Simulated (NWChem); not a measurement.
## BF2 (charge +1): property calculation

The run: property calculation of BF2, charge +1. Method and program: M06/STO-3G, RKS, COSMO solvent propanol (NWChem 7.3.0).

The geometry comes from this level: GFN2-xTB.

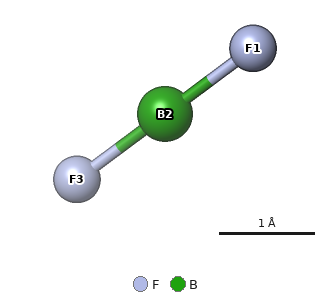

Fig. 1: The structure as given in the input (ball-and-stick view, seen at an oblique angle; atoms are numbered from 1 in the order of the input). Bond lengths as drawn: B–F 1.22 Å.

**The input**
```
start bf2
title "BF2 M06"
memory total 2200 mb
charge 1

geometry noautosym nocenter noautoz
  F        0.327370       1.133870       0.305680
  B        0.000740      -0.000320       0.000370
  F       -0.328120      -1.133550      -0.306050
end

basis spherical
  * library STO-3G
end

cosmo
  dielec 20.524
end

dft
  xc m06
  grid fine
  direct
  mulliken
  print low
end

property
  electrondensity
  octupole
  quadrupole
  moldenfile
  molden_norm janpa
end

task dft property
```

Hardware: 1 thread of Intel Xeon @ 2.50GHz (Skylake/Cascade Lake), 64 GiB of memory available, shared host.

Launched with:
```bash
nwchem bf2.nw > bf2.out
```

**What the program printed**
```
Northwest Computational Chemistry Package (NWChem) 7.3.0
             --------------------------------------------------------

           Job information
           ---------------

    nwchem branch   = 7.3.0
    use scalapack   = T
    input           = bf2.nw
    prefix          = bf2.
    data base       = ./bf2.db
    status          = startup
    nproc           =        1

           Memory information
           ------------------

    heap     =     72089596 doubles =      550.0 Mbytes
    stack    =     72089601 doubles =      550.0 Mbytes
    global   =    144179200 doubles =     1100.0 Mbytes (distinct from heap & stack)
    total    =    288358397 doubles =     2200.0 Mbytes
    verify   = yes
    hardfail = no

           Directory information
           ---------------------

  0 permanent = .
  0 scratch   = .

                                NWChem Input Module
                                -------------------

                                      BF2 M06
                                      -------

 Scaling coordinates for geometry "geometry" by  1.889725989
 (inverse scale =  0.529177249)

                             Geometry "geometry" -> ""
                             -------------------------

 Output coordinates in angstroms (scale by  1.889725989 to convert to a.u.)

  No.       Tag          Charge          X              Y              Z
 ---- ---------------- ---------- -------------- -------------- --------------
    1 F                    9.0000     0.32737000     1.13387000     0.30568000
    2 B                    5.0000     0.00074000    -0.00032000     0.00037000
    3 F                    9.0000    -0.32812000    -1.13355000    -0.30605000

      Atomic Mass
      -----------

      F                 18.998400
      B                 11.009310

 Effective nuclear repulsion energy (a.u.)      56.6451658581

            Nuclear Dipole moment (a.u.)
            ----------------------------
        X                 Y               Z
 ---------------- ---------------- ----------------
    -0.0057636643     0.0024188493    -0.0027967945

            XYZ format geometry
            -------------------
     3
 geometry
 F                     0.32737000     1.13387000     0.30568000
 B                     0.00074000    -0.00032000     0.00037000
 F                    -0.32812000    -1.13355000    -0.30605000

 ==============================================================================
                                internuclear distances
 ------------------------------------------------------------------------------
       center one      |      center two      | atomic units |  angstroms
 ------------------------------------------------------------------------------
    2 B                |   1 F                |     2.30383  |     1.21913
    3 F                |   2 B                |     2.30380  |     1.21912
 ------------------------------------------------------------------------------
                         number of included internuclear distances:          2
 ==============================================================================

 ==============================================================================
                                 internuclear angles
 ------------------------------------------------------------------------------
        center 1       |       center 2       |       center 3       |  degrees
 ------------------------------------------------------------------------------
    1 F                |   2 B                |   3 F                |   179.87
 ------------------------------------------------------------------------------
                            number of included internuclear angles:          1
 ==============================================================================

 Summary of "ao basis" -> "" (spherical)
 ------------------------------------------------------------------------------
       Tag                 Description            Shells   Functions and Types
 ---------------- ------------------------------  ------  ---------------------
 *                           STO-3G                   on all atoms

                              NWChem Property Module
                              ----------------------

                                      BF2 M06

  itol2e modified to match energy
  convergence criterion.

                                 NWChem DFT Module
                                 -----------------

                                      BF2 M06

                      Basis "ao basis" -> "ao basis" (spherical)
                      -----
  [basis functions not shown]

 Summary of "ao basis" -> "ao basis" (spherical)
 ------------------------------------------------------------------------------
       Tag                 Description            Shells   Functions and Types
 ---------------- ------------------------------  ------  ---------------------
 F                           STO-3G                  3        5   2s1p
 B                           STO-3G                  3        5   2s1p

 in cosmo_initialize ...

 solvent parameters
 solvname_short: unkn
 solvname_long:  unknown
 dielec:       20.5240

          ---------------
          -cosmo- solvent
          ---------------
 Cosmo: York-Karplus, doi: 10.1021/jp992097l
 dielectric constant -eps-     =  20.52
 screen = (eps-1)/(eps    )    =   0.95128
 surface charge correction     = lagrangian

   van der Waals surface
 --------------------------

 ---------- ATOMIC COORDINATES (A.U.) ------------ VDWR(ANG.) --
     1    0.61863960    2.14270361    0.57765144     1.720
     2    0.00139840   -0.00060471    0.00069920     2.047
     3   -0.62005689   -2.14209889   -0.57835064     1.720
 number of segments per atom =         32
 number of   points per atom =         32
 atom (   nspa,  nppa )
 ----------------------
    1 (     21,     0 )       0
    2 (     22,     0 )       0
    3 (     21,     0 )       0
 number of -cosmo- surface points =       64
 molecular surface =     69.728 angstrom**2
 molecular volume  =     48.900 angstrom**3
 G(cav/disp)       =      1.209 kcal/mol
 -lineq- algorithm             =   0
 -bem- low  level              =   2
 -bem- from -octahedral-
 gaussian surface charge width =   4.50000
 degree of switching           =   1.00000
 switching function tolerance  =   0.00010
 atomic radii =
 --------------
    1  9.000  1.720
    2  5.000  2.047
    3  9.000  1.720
 ...... end of -cosmo- initialization ......

  Caching 1-el integrals
   Time after variat. SCF:      0.1

     ---------------------------------------------
      Total Density - Mulliken Population Analysis
     ---------------------------------------------

    Atom       Charge   Shell Charges
 -----------   ------   -------------------------------------------------------
    1 F    9     9.37   2.00  1.92  5.45
    2 B    5     3.25   1.99  0.52  0.74
    3 F    9     9.37   2.00  1.92  5.45
   Time prior to 1st pass:      0.1

           Memory utilization after 1st SCF pass:
           Heap Space remaining (MW):       37.97            37968492
          Stack Space remaining (MW):       72.09            72089372

   convergence    iter        energy       DeltaE   RMS-Dens  Diis-err    time
 ---------------- ----- ----------------- --------- --------- ---------  ------
     COSMO gas phase
 d= 0,ls=0.0,diis     1   -220.7996674150 -2.77D+02  1.38D-01  1.09D+00     0.2
 d= 0,ls=0.0,diis     2   -220.7036050731  9.61D-02  7.30D-02  2.22D+00     0.3
 d= 0,ls=0.0,diis     3   -221.0210413799 -3.17D-01  2.45D-03  7.38D-04     0.4
 d= 0,ls=0.0,diis     4   -221.0211938392 -1.52D-04  1.24D-04  1.97D-06     0.6
 d= 0,ls=0.0,diis     5   -221.0209318602  2.62D-04  7.28D-05  1.21D-06     0.7
 d= 0,ls=0.0,diis     6   -221.0209320736 -2.13D-07  1.40D-05  2.76D-08     0.8
 d= 0,ls=0.0,diis     7   -221.0209320755 -1.90D-09  6.43D-06  1.44D-08     0.9

           Memory utilization after 1st SCF pass:
           Heap Space remaining (MW):       37.97            37968204
          Stack Space remaining (MW):       72.09            72089372

   convergence    iter        energy       DeltaE   RMS-Dens  Diis-err    time
 ---------------- ----- ----------------- --------- --------- ---------  ------
     COSMO solvation phase
 d= 0,ls=0.0,diis     1   -221.1372603066 -1.16D-01  4.40D-03  1.23D-03     1.0
 d= 0,ls=0.0,diis     2   -221.1372536964  6.61D-06  2.03D-03  1.49D-03     1.2
 d= 0,ls=0.0,diis     3   -221.1374884669 -2.35D-04  3.47D-05  4.75D-07     1.3
 d= 0,ls=0.0,diis     4   -221.1374885346 -6.77D-08  1.92D-06  6.01D-10     1.4

         Total DFT energy =     -221.137488534606
      One electron energy =     -406.466214529949
           Coulomb energy =      158.186626714080
    Exchange-Corr. energy =      -24.501662041688
 Nuclear repulsion energy =       56.645165858149

             COSMO energy =       -5.001404535198

 Numeric. integr. density =       21.999999964412

     Total iterative time =      1.4s

                                   COSMO solvation results
                                   -----------------------

                 gas phase energy =      -221.020932075531
                 sol phase energy =      -221.137488534606
 (electrostatic) solvation energy =         0.116556459075 (   73.14 kcal/mol)

     ---------------------------------------------
      Total Density - Mulliken Population Analysis
     ---------------------------------------------

    Atom       Charge   Shell Charges
 -----------   ------   -------------------------------------------------------
    1 F    9     8.95   2.00  1.94  5.01
    2 B    5     4.10   1.99  0.55  1.56
    3 F    9     8.95   2.00  1.94  5.01

     -------------------------------------------
      Total Density - Lowdin Population Analysis
     -------------------------------------------

    Atom       Charge   Shell Charges
 -----------   ------   -------------------------------------------------------
    1 F    9     8.78   2.00  1.79  5.00
    2 B    5     4.44   1.97  0.66  1.80
    3 F    9     8.78   2.00  1.79  5.00

          -----------------
          Quadrupole Moment
          -----------------

 Center of charge (in au) is the expansion point
         X =      -0.0002506 Y =       0.0001052 Z =      -0.0001216

 < R**2 > = 119.548342 a.u.  ( 1 a.u. = 0.280023 10**(-16) cm**2 )
 ( also called diamagnetic susceptibility )

   Second moments in atomic units

   Component  Electronic+nuclear     Point charges             Total
  --------------------------------------------------------------------------
      XX           -7.9899317862         -2.1358735933        -10.1258053795
      YY           -8.0329484805        -15.3667128503        -23.3996613308
      ZZ           -7.9893470824         -2.0202638747        -10.0096109572
      XY           -0.0137582508        -10.4122560646        -10.4260143155
      XZ           -0.0035676781         -2.0772646104         -2.0808322885
      YZ           -0.0127376389        -10.2940490898        -10.3067867287

   Second moments in buckingham(s)

   Component  Electronic+nuclear     Point charges             Total
  --------------------------------------------------------------------------
      XX          -10.7457471485         -2.8725598903        -13.6183070388
      YY          -10.8036007739        -20.6668611462        -31.4704619201
      ZZ          -10.7449607740         -2.7170751080        -13.4620358820
      XY           -0.0185036229        -14.0035577162        -14.0220613390
      XZ           -0.0047982095         -2.7937360244         -2.7985342340
      YZ           -0.0171309907        -13.8445798555        -13.8617108461

   Quadrupole moments in atomic units

   Component  Electronic+nuclear     Point charges             Total
  --------------------------------------------------------------------------
      XX            0.0212159953          6.5576147692          6.5788307645
      YY           -0.0433090462        -13.2886441163        -13.3319531625
      ZZ            0.0220930509          6.7310293471          6.7531223980
      XY           -0.0206373763        -15.6183840970        -15.6390214732
      XZ           -0.0053515172         -3.1158969156         -3.1212484328
      YZ           -0.0191064584        -15.4410736348        -15.4601800931

   Quadrupole moments in buckingham(s)

   Component  Electronic+nuclear     Point charges             Total
  --------------------------------------------------------------------------
      XX            0.0285336254          8.8194082369          8.8479418623
      YY           -0.0582468127        -17.8720436471        -17.9302904597
      ZZ            0.0297131872          9.0526354102          9.0823485974
      XY           -0.0277554343        -21.0053365742        -21.0330920086
      XZ           -0.0071973143         -4.1906040366         -4.1978013510
      YZ           -0.0256964860        -20.7668697832        -20.7925662692

 1 a.u. = 1.344911 Buckinghams = 1.344911 10**(-26) esu*cm**2

          ---------------
          Octupole Moment
          ---------------

 Center of charge (in au) is the expansion point
         X =      -0.0002506 Y =       0.0001052 Z =      -0.0001216

   Third moments in atomic units

   Component  Electronic+nuclear     Point charges             Total
  --------------------------------------------------------------------------
      XXX          -0.0031430999         -2.1358735933         -2.1390166932
      YYY           0.0030444471         12.8895447868         12.8925892339
      ZZZ          -0.0015892374         -2.2740139928         -2.2756032303
      XXY          -0.0003402113        -10.4122560646        -10.4125962760
      XXZ          -0.0007489862         -2.0772646104         -2.0780135966
      YYX          -0.0019391982        -15.3667128503        -15.3686520485
      YYZ          -0.0008346444         -6.0476926558         -6.0485273002
      ZZX          -0.0011399679         -2.0202638747         -2.0214038426
      ZZY           0.0000695505         -0.2313999065         -0.2313303560
      XYZ          -0.0005186875        -10.2940490898        -10.2945677773

   Third moments in 10**(-34) esu*cm**3

   Component  Electronic+nuclear     Point charges             Total
  --------------------------------------------------------------------------
      XXX          -0.0022369065         -1.5200756059         -1.5223125124
      YYY           0.0021666965          9.1733343502          9.1755010467
      ZZZ          -0.0011310412         -1.6183884705         -1.6195195117
      XXY          -0.0002421243         -7.4102776941         -7.4105198185
      XXZ          -0.0005330445         -1.4783642960         -1.4788973405
      YYX          -0.0013801041        -10.9363051350        -10.9376852391
      YYZ          -0.0005940064         -4.3040702908         -4.3046642973
      ZZX          -0.0008113015         -1.4377975565         -1.4386088579
      ZZY           0.0000494983         -0.1646845366         -0.1646350384
      XYZ          -0.0003691437         -7.3261512086         -7.3265203523

   Octupole moments in atomic units

   Component  Electronic+nuclear     Point charges             Total
  --------------------------------------------------------------------------
      XXX           0.0014756492         23.9445914943         23.9460671434
      YYY           0.0034504384         28.8550287434         28.8584791818
      ZZZ           0.0007862084          9.9134219065          9.9142081149
      XXY          -0.0022374215        -27.1535845694        -27.1558219909
      XXZ          -0.0002860314          0.0063241035          0.0060380721
      YYX          -0.0017368625        -28.6553569666        -28.6570938290
      YYZ          -0.0005001770         -9.9197460100         -9.9202461871
      ZZX           0.0002612133          4.7107654723          4.7110266856
      ZZY          -0.0012130169         -1.7014441740         -1.7026571909
      XYZ          -0.0012967187        -25.7351227246        -25.7364194433

   Octupole moments in 10**(-34) esu*cm**3

   Component  Electronic+nuclear     Point charges             Total
  --------------------------------------------------------------------------
      XXX           0.0010502018         17.0410784314         17.0421286332
      YYY           0.0024556356         20.5357776964         20.5382333320
      ZZZ           0.0005595351          7.0552634098          7.0558229449
      XXY          -0.0015923460        -19.3248802951        -19.3264726411
      XXZ          -0.0002035651          0.0045007886          0.0042972235
      YYX          -0.0012361042        -20.3936736888        -20.3949097930
      YYZ          -0.0003559700         -7.0597641984         -7.0601201684
      ZZX           0.0001859024          3.3525952575          3.3527811598
      ZZY          -0.0008632896         -1.2108974013         -1.2117606909
      XYZ          -0.0009228591        -18.3153780216        -18.3163008808

 1 a.u. = 0.711688 10**(-34) esu*cm**3

          ---------------------
          Electron/spin density
          ---------------------

 1 a.u. = 4.80286 10**(-10) esu

 Total electron density
 ----------------------
   Point      X         Y         Z      Density (a.u.)
    1 F    0.61864   2.14270   0.57765     279.209487
    2 B    0.00140  -0.00060   0.00070      43.154619
    3 F   -0.62006  -2.14210  -0.57835     279.209468
 MOLDEN output will be written to the file ./bf2.molden
  do_norm_janpa  T
  do_norm_nwchem  F
  molden scftype: RHF                  spinref:                     1

 Task  times  cpu:        1.4s     wall:        1.4s
 Total times  cpu:        1.4s     wall:        1.4s
```

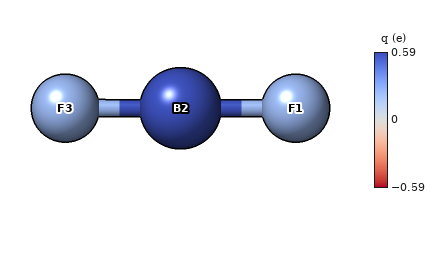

Fig. 2: Löwdin charges, as the colour of each atom (ball-and-stick view, seen on its broad side; atoms are numbered from 1 in the order of the input). By element: F +0.22 and B +0.56 e.

**Results in brief**

- outcome: converged
- total energy: −221.137489 hartree
- solvation energy: −0.116556 hartree
- wall time: 2 s
- peak memory: 0.11 GiB
